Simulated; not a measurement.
# Ga2AsP: a frozen normal mode

Aim: for Ga2AsP, trace the energy along mode 8.

Method: DFT PBEsol, scalar-relativistic, plane waves, PAW.

### Step 1. Starting point

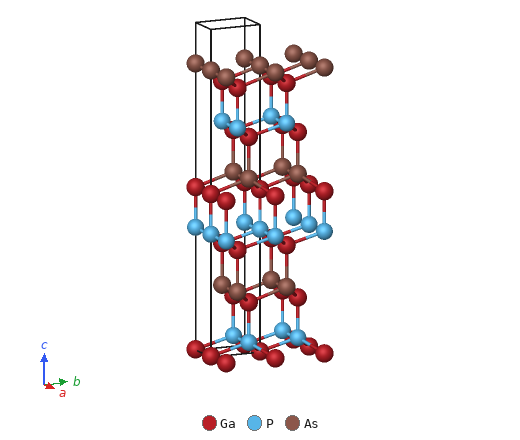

The starting structure, seen slightly off an axis (gallium red, phosphorus blue, arsenic brown). 2×2×1 cells are drawn. The cell drawn here is the conventional one.

Coordinates:

```cif
data_structure
_symmetry_space_group_name_H-M 'R3m:H'
_symmetry_Int_Tables_number 160
_cell_length_a 3.9302
_cell_length_b 3.9302
_cell_length_c 19.2518
_cell_angle_alpha 90.000
_cell_angle_beta 90.000
_cell_angle_gamma 120.000
_cell_volume 257.53
loop_
_atom_site_label
_atom_site_type_symbol
_atom_site_symmetry_multiplicity
_atom_site_Wyckoff_symbol
_atom_site_fract_x
_atom_site_fract_y
_atom_site_fract_z
_atom_site_occupancy
Ga1 Ga 3 a 0.00000 0.00000 0.00244 1
Ga2 Ga 3 a 0.33333 0.66667 0.16418 1
P1 P 3 a 0.33333 0.66667 0.04165 1
As1 As 3 a 0.66667 0.33333 0.20840 1
```

It goes back to an entry of the Materials Project, which need not be the stable form.

No relaxation comes first: the listed cell is the starting point.

### Step 2. Zero of energy

The reference gives a free energy of -13040.8781 eV, pressure -0.40 GPa, largest force 0.025 eV/Å and gap on the mesh 0.93 eV. It was computed beforehand with the settings of the runs below.

### Step 3. The scan: a frozen normal mode

Mode 8 of the phonon run on this cell, counted from the lowest, is frozen in: each atom moves by x times its row below, so x is the largest displacement.

```
atom      ux     uy     uz
 Ga1  -0.018  0.000  0.000
 Ga2   1.000  0.000  0.000
  P3   0.102  0.000  0.000
 As4  -0.956  0.000  0.000
```

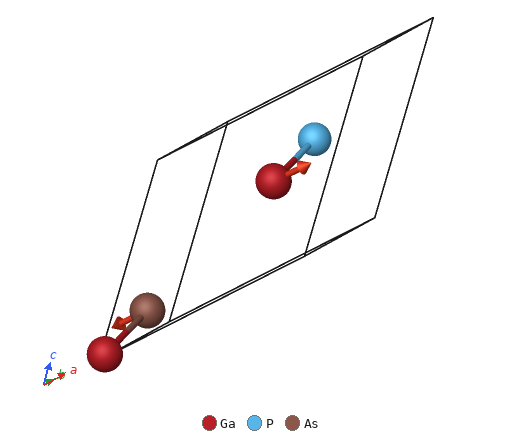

The mode's pattern as arrows, enlarged. Each atom of the cell is drawn once.

### Step 4. x = -0.200 Å

File input.yaml:

```yaml
crystal:
  lattice:
    - [1.965109438, 1.134556463, 6.4172648725]
    - [-1.965109438, 1.134556463, 6.4172648725]
    - [0.0, -2.2691129261, 6.4172648725]
  atoms:
    - { symbol: Ga, position: [0.9984914458, 0.9966199542, 0.9975557] }
    - { symbol: Ga, position: [0.4516032889, 0.5533787911, 0.50249104] }
    - { symbol: P, position: [0.619845332, 0.630194228, 0.62501978] }
    - { symbol: As, position: [0.1735586466, 0.0763082934, 0.12493347] }
basis:
  ecutwfc: 420
kpoints:
  mp_grid: { grid: [12, 12, 12] }
hamiltonian:
  xc: pbesol
scf:
  occupations: { method: gaussian, width: 0.05 }
output:
  forces: true
  stress: true
  eigenvalues: true
```

The run is started by

```
dft run input.yaml --threads 2 --pin off --max-ram 5120MiB --backend cpu --events-out ev --progress --plain --runs-dir out
```

The log of the run, cut to the lines that bear on the results:

```text
Warning: RAYON_NUM_THREADS=2 ignored (pool sized by the plan → 2); use --threads N
[...]
Pseudopotentials: kind: paw
Pseudopotential: Ga, paw, valence charge 13, recommended cutoff 420 eV (normal), Ga.paw
Pseudopotential: P, paw, valence charge 5, recommended cutoff 420 eV (normal), P.paw
Pseudopotential: As, paw, valence charge 15, recommended cutoff 420 eV (normal), As.paw
Functional definition: PBEsol
[...]
Crystal: 4 atoms, lattice volume = 85.845 Å³
Basis set: ecut = 420 eV, 1701 PW (Γ), FFT grids on a1−a3, a2−a3, a3, exchange–correlation on 54×54×96 points (8 copies of the dense FFT grid, shifted against one another)
Bands: 28, of which v1, the nominal top of the filled ones, is band 23 counted from 1 (22 counted from 0)
Symmetry: 1 space group operations
Space group: P1 (ITA 1), of the structure as read, at distance tolerance 4.4e-5 Å
k-points: 868 of 1728 (time reversal used)
[...]
SCF iter   1: F=—  HF=-13040.123812 eV  |F-HF|=—  |Δ(HF+E_count)|=         —  Δρ=4.13e-3  dr2=2.46e-2  ethr=1.77e-3  ⟨swp⟩=6.4  Hψ=115241  notcnv=0
[...]
SCF iter   7: F=-13040.116074 eV  HF=-13040.116074 eV  |F-HF|=8.57e-8  |Δ(HF+E_count)|=   4.83e-7  Δρ=8.70e-6  dr2=6.29e-8  ethr=2.17e-10  ⟨swp⟩=10.1  Hψ=136549  notcnv=0
[...]
SCF converged after 7 iterations
Free energy (F): -13040.116074 eV
[...]
E sigma→0 (E₀):  -13040.116072 eV
Entropy (-TS):   -0.000003 eV (-0.001 meV/atom)
Fermi energy:    8.307116 eV
[...]
--- Forces (eV/Å), atoms counted from 1 ---
  atom   1  Ga    -0.07945839    -0.04082411     0.05029310
  atom   2  Ga     3.97248838    -1.78289139     1.28076433
  atom   3  P      0.16133976     0.01380125    -0.06225652
  atom   4  As    -4.05438155     1.80992223    -1.26879653
[...]
--- Stress (GPa, compression-positive) ---
        4.316599      -5.508237       4.098512
       -5.508237       1.886106      -2.806209
        4.098512      -2.806209       1.038532
  P = ⅓ Tr σ = 2.4137 GPa (24.137 kbar)
--- Band table (eV; the first three rows and the last of 868) ---
  k-point 0: bands = ["-27.4947", "-27.4695", "-27.4370", "-27.4097", "-27.4093", "-7.5134", "-7.3316", "-7.2923", "-7.2814", "-7.2577", "-7.2452", "-7.2112", "-7.2032", "-7.1807", "-7.1671", "-5.1223", "-3.2235", "0.8214", "5.9331", "6.3883", "6.9913", "7.5882", "8.2260", "8.5116", [...]
[...]
```

It took 42 s on 2 threads of Intel Xeon 6975P-C (Granite Rapids), shared host; peak memory 1.7 GiB.

### Step 5. x = 0.150 Å

File input.yaml:

```yaml
crystal:
  lattice:
    - [1.965109438, 1.134556463, 6.4172648725]
    - [-1.965109438, 1.134556463, 6.4172648725]
    - [0.0, -2.2691129261, 6.4172648725]
  atoms:
    - { symbol: Ga, position: [0.9968538906, 0.9982575094, 0.9975557] }
    - { symbol: Ga, position: [0.5406568533, 0.4643252267, 0.50249104] }
    - { symbol: P, position: [0.628900616, 0.621138944, 0.62501978] }
    - { symbol: As, position: [0.0884645876, 0.1614023524, 0.12493347] }
basis:
  ecutwfc: 420
kpoints:
  mp_grid: { grid: [12, 12, 12] }
hamiltonian:
  xc: pbesol
scf:
  occupations: { method: gaussian, width: 0.05 }
output:
  forces: true
  stress: true
  eigenvalues: true
```

The run is started by

```
dft run input.yaml --threads 2 --pin off --max-ram 5120MiB --backend cpu --events-out ev --progress --plain --runs-dir out
```

The log of the run, cut to the lines that bear on the results:

```text
Warning: RAYON_NUM_THREADS=2 ignored (pool sized by the plan → 2); use --threads N
[...]
[... 5 set-up lines as earlier in the session ...]
[...]
Crystal: 4 atoms, lattice volume = 85.845 Å³
Basis set: ecut = 420 eV, 1701 PW (Γ), FFT grids on a1−a3, a2−a3, a3, exchange–correlation on 54×54×96 points (8 copies of the dense FFT grid, shifted against one another)
Bands: 28, of which v1, the nominal top of the filled ones, is band 23 counted from 1 (22 counted from 0)
[... 2 set-up lines as earlier in the session ...]
k-points: 868 of 1728 (time reversal used)
[...]
SCF iter   1: F=—  HF=-13040.462872 eV  |F-HF|=—  |Δ(HF+E_count)|=         —  Δρ=4.20e-3  dr2=2.45e-2  ethr=1.77e-3  ⟨swp⟩=6.4  Hψ=113556  notcnv=0
[...]
SCF iter   7: F=-13040.455459 eV  HF=-13040.455459 eV  |F-HF|=2.31e-8  |Δ(HF+E_count)|=   6.02e-7  Δρ=7.57e-6  dr2=5.04e-8  ethr=2.17e-10  ⟨swp⟩=10.0  Hψ=136133  notcnv=0
[...]
SCF converged after 7 iterations
Free energy (F): -13040.455459 eV
[...]
E sigma→0 (E₀):  -13040.455459 eV
Fermi energy:    8.312706 eV
[...]
--- Forces (eV/Å), atoms counted from 1 ---
  atom   1  Ga     0.05605785    -0.02366412     0.02542199
  atom   2  Ga    -2.89454271    -0.97695783     0.70282547
  atom   3  P     -0.12296517     0.00858919    -0.02746673
  atom   4  As     2.96145597     0.99203621    -0.70077351
[...]
--- Stress (GPa, compression-positive) ---
        2.276833       3.872881      -2.853459
        3.872881       0.783058      -1.540438
       -2.853459      -1.540438       0.394289
  P = ⅓ Tr σ = 1.1514 GPa (11.514 kbar)
--- Band table (eV; the first three rows and the last of 868) ---
[... band rows left out ...]
[...]
```

Wall time 42 s (2 threads of Intel Xeon 6975P-C (Granite Rapids), shared host); peak memory 1.7 GiB.

### Step 6. Point x = -0.100 Å

File input.yaml:

```yaml
crystal:
  lattice:
    - [1.965109438, 1.134556463, 6.4172648725]
    - [-1.965109438, 1.134556463, 6.4172648725]
    - [0.0, -2.2691129261, 6.4172648725]
  atoms:
    - { symbol: Ga, position: [0.9980235729, 0.9970878271, 0.9975557] }
    - { symbol: Ga, position: [0.4770471644, 0.5279349156, 0.50249104] }
    - { symbol: P, position: [0.622432556, 0.627607004, 0.62501978] }
    - { symbol: As, position: [0.1492460583, 0.1006208817, 0.12493347] }
basis:
  ecutwfc: 420
kpoints:
  mp_grid: { grid: [12, 12, 12] }
hamiltonian:
  xc: pbesol
scf:
  occupations: { method: gaussian, width: 0.05 }
output:
  forces: true
  stress: true
  eigenvalues: true
```

The run is started by

```
dft run input.yaml --threads 2 --pin off --max-ram 5120MiB --backend cpu --events-out ev --progress --plain --runs-dir out
```

The log of the run, cut to the lines that bear on the results:

```text
[...]
SCF converged after 8 iterations
Free energy (F): -13040.692160 eV
[...]
E sigma→0 (E₀):  -13040.692160 eV
Fermi energy:    8.257903 eV
[...]
--- Forces (eV/Å), atoms counted from 1 ---
  atom   1  Ga    -0.03555354    -0.01073267     0.00580727
  atom   2  Ga     1.88938466    -0.42594487     0.31254575
  atom   3  P      0.08296694     0.00410913    -0.00072284
  atom   4  As    -1.93680183     0.43256890    -0.31763138
[...]
--- Stress (GPa, compression-positive) ---
        0.782912      -2.459768       1.796851
       -2.459768       0.080942      -0.672743
        1.796851      -0.672743      -0.028375
  P = ⅓ Tr σ = 0.2785 GPa (2.785 kbar)
--- Band table (eV; the first three rows and the last of 868) ---
  k-point 0: bands = ["-27.4613", "-27.4515", "-27.4326", "-27.4241", "-27.4222", "-7.2933", "-7.2228", "-7.2205", "-7.1903", "-7.1564", "-7.1466", "-7.1354", "-7.1123", "-7.0483", "-7.0471", "-5.1099", "-3.1776", "0.8407", "6.1501", "6.3790", "7.2281", "7.5420", "7.9929", "8.5229", [...]
[...]
```

Run time: 49 s. Hardware: 2 threads of Intel Xeon 6975P-C (Granite Rapids), shared host; peak memory 1.7 GiB.

### Step 7. Point x = 0.050 Å

File input.yaml:

```yaml
crystal:
  lattice:
    - [1.965109438, 1.134556463, 6.4172648725]
    - [-1.965109438, 1.134556463, 6.4172648725]
    - [0.0, -2.2691129261, 6.4172648725]
  atoms:
    - { symbol: Ga, position: [0.9973217635, 0.9977896365, 0.9975557] }
    - { symbol: Ga, position: [0.5152129778, 0.4897691022, 0.50249104] }
    - { symbol: P, position: [0.626313392, 0.623726168, 0.62501978] }
    - { symbol: As, position: [0.1127771759, 0.1370897641, 0.12493347] }
basis:
  ecutwfc: 420
kpoints:
  mp_grid: { grid: [12, 12, 12] }
hamiltonian:
  xc: pbesol
scf:
  occupations: { method: gaussian, width: 0.05 }
output:
  forces: true
  stress: true
  eigenvalues: true
```

The run is started by

```
dft run input.yaml --threads 2 --pin off --max-ram 5120MiB --backend cpu --events-out ev --progress --plain --runs-dir out
```

The log of the run, cut to the lines that bear on the results:

```text
[...]
SCF converged after 8 iterations
Free energy (F): -13040.831894 eV
[...]
E sigma→0 (E₀):  -13040.831894 eV
Fermi energy:    8.164428 eV
[...]
--- Forces (eV/Å), atoms counted from 1 ---
  atom   1  Ga     0.01719994    -0.00271420    -0.00655644
  atom   2  Ga    -0.93252194    -0.10524927     0.08722424
  atom   3  P     -0.04177852     0.00107215     0.01606122
  atom   4  As     0.95710219     0.10689138    -0.09673032
[...]
--- Stress (GPa, compression-positive) ---
       -0.126100       1.193252      -0.866659
        1.193252      -0.307147      -0.166412
       -0.866659      -0.166412      -0.267595
  P = ⅓ Tr σ = -0.2336 GPa (-2.336 kbar)
--- Band table (eV; the first three rows and the last of 868) ---
  k-point 0: bands = ["-27.4517", "-27.4470", "-27.4355", "-27.4311", "-27.4292", "-7.2760", "-7.2133", "-7.2113", "-7.1441", "-7.1391", "-7.1296", "-7.0886", "-7.0722", "-7.0044", "-7.0039", "-5.1070", "-3.1655", "0.8461", "6.2388", "6.3521", "7.3914", "7.5320", "7.8001", "8.5288", [...]
[...]
```

It took 48 s on 2 threads of Intel Xeon 6975P-C (Granite Rapids), shared host; peak memory 1.7 GiB.

(Part 1 of 2 ends here.)
